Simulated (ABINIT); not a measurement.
Run report: ErSb, phonon calculation (part 1 of 4)

The run: phonon calculation of ErSb (Fm-3m, 2 atoms in the cell). Method and program: Kohn-Sham DFT of a periodic cell, PBEsol, JTH PAW PBE v2.0, spin-polarised (ABINIT 10.8.3).

The structure derives from an entry of the Crystallography Open Database.

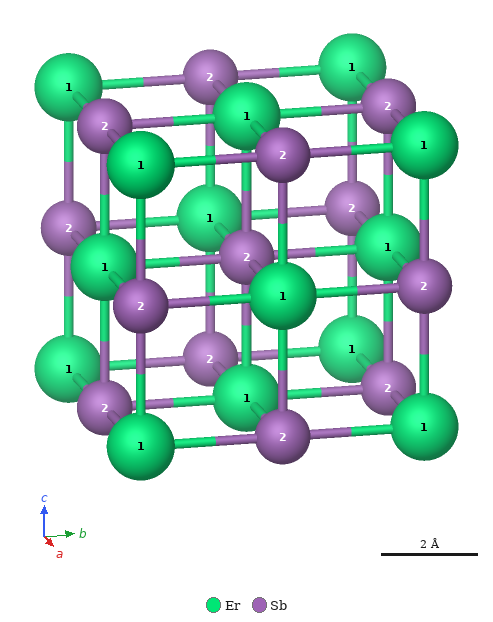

*The structure as given in the input (ball-and-stick view of the cell 4 times as large as that of the calculation, set on its symmetry axes, seen slightly off an axis; atoms are numbered from 1 in the order of the input). An atom can appear more than once, as a periodic image.*

The input
```
ndtset 2

pp_dirpath "./"
pseudos "Er.GGA_PBE-JTH.xml, Sb.GGA_PBE-JTH.xml"

acell 3*1.0 Angstrom
rprim
     0.0000000000     3.0530000000     3.0530000000
     3.0530000000     0.0000000000     3.0530000000
     3.0530000000     3.0530000000     0.0000000000
ntypat 2
znucl 68 51
natom 2
typat 1 2
xred
            0.0            0.0            0.0
            1/2            1/2            1/2

ecut 15.0
pawecutdg 30.0
pawxcdev 0

ngkpt 4 4 4
nshiftk 4
shiftk
     0.5000000000     0.5000000000     0.5000000000
     0.5000000000     0.0000000000     0.0000000000
     0.0000000000     0.5000000000     0.0000000000
     0.0000000000     0.0000000000     0.5000000000

ixc -116133

nband 31
occopt 3
tsmear 0.00183747

nsppol 2
spinat
     0.0000000000     0.0000000000     3.0000000000
     0.0000000000     0.0000000000     0.0000000000

nstep 80

prteig 0
prtebands 0
prtwf 0
prtden 0
prtpot 0

kptopt1 1
tolvrs1 1.0e-11
prtwf1 1
tolwfr1 1.0e-14
nbdbuf1 4
nline1 6

rfphon2 1
rfatpol2 1 2
rfdir2 1 1 1
getwfk2 1
kptopt2 2
nqpt2 1
qpt2 0.0 0.0 0.0
tolvrs2 1.0e-9
```

File mrgddb.in
```
merged_DDB
ErSb
2
runo_DS1_DDB
runo_DS2_DDB
```

File anaddb.abi
```
ddb_filepath "merged_DDB"
output_file "anaddb.abo"
outdata_prefix "ana"
asr 2
chneut 0
dipdip 0
dieflag 0
enunit 0
eivec 1
nph1l 1
qph1l 0.0 0.0 0.0 1.0
```

Launched with:
```bash
abinit run.abi > log 2>&1
mrgddb < mrgddb.in > mrgddb.log 2>&1
anaddb anaddb.abi > anaddb.log 2>&1
```

Log
```
.Version 10.8.3 of ABINIT
 DATASET    1 : space group Fm -3 m (#225); Bravais cF (face-center cubic)
================================================================================
 Values of the parameters that define the memory need for DATASET  1.
     intxc =       0    ionmov =       0      iscf =      17    lmnmax =      32
     lnmax =       8     mgfft =      30  mpssoang =       4    mqgrid =    3001
     natom =       2  nloc_mem =       2    nspden =       2   nspinor =       1
    nsppol =       2      nsym =      48    n1xccc =       1    ntypat =       2
    occopt =       3   xclevel =       2
       mpw =        1074          nfft =       27000          nkpt =          10
 PAW method is used; the additional fine FFT grid is defined by:
   mgfftf=        45    nfftf =     91125
================================================================================
================================================================================

 DATASET    2 : space group Fm -3 m (#225); Bravais cF (face-center cubic)
================================================================================
 Values of the parameters that define the memory need for DATASET  2 (RF).
     intxc =       0      iscf =       7    lmnmax =      32     lnmax =       8
     mgfft =      30  mpssoang =       4    mqgrid =    3001     natom =       2
  nloc_mem =       2    nspden =       2   nspinor =       1    nsppol =       2
      nsym =      48    n1xccc =       1    ntypat =       2    occopt =       3
   xclevel =       2
      nfft =       27000          nkpt =         128
================================================================================
================================================================================

--------------------------------------------------------------------------------
------------- Echo of variables that govern the present computation ------------
--------------------------------------------------------------------------------
 -outvars: echo values of preprocessed input variables --------
            acell      1.8897261259E+00  1.8897261259E+00  1.8897261259E+00 Bohr
              amu      1.67260000E+02  1.21753000E+02
             ecut      1.50000000E+01 Hartree
           getwfk1          0
           getwfk2          1
             iscf1         17
             iscf2          7
              ixc     -116133
           jdtset        1    2
                       outvar_i_n : Printing only first  50 k-points.
           kptopt1          1
           kptopt2          2
         kptrlatt        4   -4    4     -4    4    4     -4   -4    4
          kptrlen      4.61546709E+01
            natom           2
            nband1         31
            nband2         31
           nbdbuf1          4
           nbdbuf2          2
           ndtset           2
            ngfft          30      30      30
          ngfftdg          45      45      45
             nkpt1         10
             nkpt2        128
            nline1          6
            nline2          4
             nqpt1          0
             nqpt2          1
           nspden           2
           nsppol           2
            nstep          80
             nsym          48
           ntypat           2
                       prtocc : prtvol=0, do not print more k-points.
                       1.000000  1.000000  1.000000  1.000000  1.000000  1.000000
                       1.000000  1.000000  1.000000  1.000000  1.000000  1.000000
                       1.000000  1.000000  1.000000  1.000000  1.000000  1.000000
                       1.000000  0.000000  0.000000  0.000000  0.000000  0.000000
                       0.000000  0.000000  0.000000  0.000000  0.000000  0.000000
                       0.000000
                       1.000000  1.000000  1.000000  1.000000  1.000000  1.000000
                       1.000000  1.000000  1.000000  1.000000  1.000000  1.000000
                       1.000000  1.000000  1.000000  1.000000  1.000000  1.000000
                       1.000000  0.000000  0.000000  0.000000  0.000000  0.000000
                       0.000000  0.000000  0.000000  0.000000  0.000000  0.000000
                       0.000000
                       1.000000  1.000000  1.000000  1.000000  1.000000  1.000000
                       1.000000  1.000000  1.000000  1.000000  1.000000  1.000000
                       1.000000  1.000000  1.000000  1.000000  1.000000  1.000000
                       1.000000  0.000000  0.000000  0.000000  0.000000  0.000000
                       0.000000  0.000000  0.000000  0.000000  0.000000  0.000000
                       0.000000
                       1.000000  1.000000  1.000000  1.000000  1.000000  1.000000
                       1.000000  1.000000  1.000000  1.000000  1.000000  1.000000
                       1.000000  1.000000  1.000000  1.000000  1.000000  1.000000
                       1.000000  0.000000  0.000000  0.000000  0.000000  0.000000
                       0.000000  0.000000  0.000000  0.000000  0.000000  0.000000
                       0.000000
                       1.000000  1.000000  1.000000  1.000000  1.000000  1.000000
                       1.000000  1.000000  1.000000  1.000000  1.000000  1.000000
                       1.000000  1.000000  1.000000  1.000000  1.000000  1.000000
                       1.000000  0.000000  0.000000  0.000000  0.000000  0.000000
                       0.000000  0.000000  0.000000  0.000000  0.000000  0.000000
                       0.000000
                       1.000000  1.000000  1.000000  1.000000  1.000000  1.000000
                       1.000000  1.000000  1.000000  1.000000  1.000000  1.000000
                       1.000000  1.000000  1.000000  1.000000  1.000000  1.000000
                       1.000000  0.000000  0.000000  0.000000  0.000000  0.000000
                       0.000000  0.000000  0.000000  0.000000  0.000000  0.000000
                       0.000000
                       1.000000  1.000000  1.000000  1.000000  1.000000  1.000000
                       1.000000  1.000000  1.000000  1.000000  1.000000  1.000000
                       1.000000  1.000000  1.000000  1.000000  1.000000  1.000000
                       1.000000  0.000000  0.000000  0.000000  0.000000  0.000000
                       0.000000  0.000000  0.000000  0.000000  0.000000  0.000000
                       0.000000
                       1.000000  1.000000  1.000000  1.000000  1.000000  1.000000
                       1.000000  1.000000  1.000000  1.000000  1.000000  1.000000
                       1.000000  1.000000  1.000000  1.000000  1.000000  1.000000
                       1.000000  0.000000  0.000000  0.000000  0.000000  0.000000
                       0.000000  0.000000  0.000000  0.000000  0.000000  0.000000
                       0.000000
                       1.000000  1.000000  1.000000  1.000000  1.000000  1.000000
                       1.000000  1.000000  1.000000  1.000000  1.000000  1.000000
                       1.000000  1.000000  1.000000  1.000000  1.000000  1.000000
                       1.000000  0.000000  0.000000  0.000000  0.000000  0.000000
                       0.000000  0.000000  0.000000  0.000000  0.000000  0.000000
                       0.000000
                       1.000000  1.000000  1.000000  1.000000  1.000000  1.000000
                       1.000000  1.000000  1.000000  1.000000  1.000000  1.000000
                       1.000000  1.000000  1.000000  1.000000  1.000000  1.000000
                       1.000000  0.000000  0.000000  0.000000  0.000000  0.000000
                       0.000000  0.000000  0.000000  0.000000  0.000000  0.000000
                       0.000000
                       1.000000  1.000000  1.000000  1.000000  1.000000  1.000000
                       1.000000  1.000000  1.000000  1.000000  1.000000  1.000000
                       1.000000  1.000000  1.000000  1.000000  1.000000  1.000000
                       1.000000  0.000000  0.000000  0.000000  0.000000  0.000000
                       0.000000  0.000000  0.000000  0.000000  0.000000  0.000000
                       0.000000
                       1.000000  1.000000  1.000000  1.000000  1.000000  1.000000
                       1.000000  1.000000  1.000000  1.000000  1.000000  1.000000
                       1.000000  1.000000  1.000000  1.000000  1.000000  1.000000
                       1.000000  0.000000  0.000000  0.000000  0.000000  0.000000
                       0.000000  0.000000  0.000000  0.000000  0.000000  0.000000
                       0.000000
                       1.000000  1.000000  1.000000  1.000000  1.000000  1.000000
                       1.000000  1.000000  1.000000  1.000000  1.000000  1.000000
                       1.000000  1.000000  1.000000  1.000000  1.000000  1.000000
                       1.000000  0.000000  0.000000  0.000000  0.000000  0.000000
                       0.000000  0.000000  0.000000  0.000000  0.000000  0.000000
                       0.000000
                       1.000000  1.000000  1.000000  1.000000  1.000000  1.000000
                       1.000000  1.000000  1.000000  1.000000  1.000000  1.000000
                       1.000000  1.000000  1.000000  1.000000  1.000000  1.000000
                       1.000000  0.000000  0.000000  0.000000  0.000000  0.000000
                       0.000000  0.000000  0.000000  0.000000  0.000000  0.000000
                       0.000000
                       1.000000  1.000000  1.000000  1.000000  1.000000  1.000000
                       1.000000  1.000000  1.000000  1.000000  1.000000  1.000000
                       1.000000  1.000000  1.000000  1.000000  1.000000  1.000000
                       1.000000  0.000000  0.000000  0.000000  0.000000  0.000000
                       0.000000  0.000000  0.000000  0.000000  0.000000  0.000000
                       0.000000
                       1.000000  1.000000  1.000000  1.000000  1.000000  1.000000
                       1.000000  1.000000  1.000000  1.000000  1.000000  1.000000
                       1.000000  1.000000  1.000000  1.000000  1.000000  1.000000
                       1.000000  0.000000  0.000000  0.000000  0.000000  0.000000
                       0.000000  0.000000  0.000000  0.000000  0.000000  0.000000
                       0.000000
                       1.000000  1.000000  1.000000  1.000000  1.000000  1.000000
                       1.000000  1.000000  1.000000  1.000000  1.000000  1.000000
                       1.000000  1.000000  1.000000  1.000000  1.000000  1.000000
                       1.000000  0.000000  0.000000  0.000000  0.000000  0.000000
                       0.000000  0.000000  0.000000  0.000000  0.000000  0.000000
                       0.000000
                       1.000000  1.000000  1.000000  1.000000  1.000000  1.000000
                       1.000000  1.000000  1.000000  1.000000  1.000000  1.000000
                       1.000000  1.000000  1.000000  1.000000  1.000000  1.000000
                       1.000000  0.000000  0.000000  0.000000  0.000000  0.000000
                       0.000000  0.000000  0.000000  0.000000  0.000000  0.000000
                       0.000000
                       1.000000  1.000000  1.000000  1.000000  1.000000  1.000000
                       1.000000  1.000000  1.000000  1.000000  1.000000  1.000000
                       1.000000  1.000000  1.000000  1.000000  1.000000  1.000000
                       1.000000  0.000000  0.000000  0.000000  0.000000  0.000000
                       0.000000  0.000000  0.000000  0.000000  0.000000  0.000000
                       0.000000
                       1.000000  1.000000  1.000000  1.000000  1.000000  1.000000
                       1.000000  1.000000  1.000000  1.000000  1.000000  1.000000
                       1.000000  1.000000  1.000000  1.000000  1.000000  1.000000
                       1.000000  0.000000  0.000000  0.000000  0.000000  0.000000
                       0.000000  0.000000  0.000000  0.000000  0.000000  0.000000
                       0.000000
                       1.000000  1.000000  1.000000  1.000000  1.000000  1.000000
                       1.000000  1.000000  1.000000  1.000000  1.000000  1.000000
                       1.000000  1.000000  1.000000  1.000000  1.000000  1.000000
                       1.000000  0.000000  0.000000  0.000000  0.000000  0.000000
                       0.000000  0.000000  0.000000  0.000000  0.000000  0.000000
                       0.000000
                       1.000000  1.000000  1.000000  1.000000  1.000000  1.000000
                       1.000000  1.000000  1.000000  1.000000  1.000000  1.000000
                       1.000000  1.000000  1.000000  1.000000  1.000000  1.000000
                       1.000000  0.000000  0.000000  0.000000  0.000000  0.000000
                       0.000000  0.000000  0.000000  0.000000  0.000000  0.000000
                       0.000000
                       1.000000  1.000000  1.000000  1.000000  1.000000  1.000000
                       1.000000  1.000000  1.000000  1.000000  1.000000  1.000000
                       1.000000  1.000000  1.000000  1.000000  1.000000  1.000000
                       1.000000  0.000000  0.000000  0.000000  0.000000  0.000000
                       0.000000  0.000000  0.000000  0.000000  0.000000  0.000000
                       0.000000
                       1.000000  1.000000  1.000000  1.000000  1.000000  1.000000
                       1.000000  1.000000  1.000000  1.000000  1.000000  1.000000
                       1.000000  1.000000  1.000000  1.000000  1.000000  1.000000
                       1.000000  0.000000  0.000000  0.000000  0.000000  0.000000
                       0.000000  0.000000  0.000000  0.000000  0.000000  0.000000
                       0.000000
                       1.000000  1.000000  1.000000  1.000000  1.000000  1.000000
                       1.000000  1.000000  1.000000  1.000000  1.000000  1.000000
                       1.000000  1.000000  1.000000  1.000000  1.000000  1.000000
                       1.000000  0.000000  0.000000  0.000000  0.000000  0.000000
                       0.000000  0.000000  0.000000  0.000000  0.000000  0.000000
                       0.000000
                       1.000000  1.000000  1.000000  1.000000  1.000000  1.000000
                       1.000000  1.000000  1.000000  1.000000  1.000000  1.000000
                       1.000000  1.000000  1.000000  1.000000  1.000000  1.000000
```

Cost: a run of the PBEsol phonon calculation behind this took 34 min on one thread of Arm Neoverse V1. The host was shared, so the time is rough.
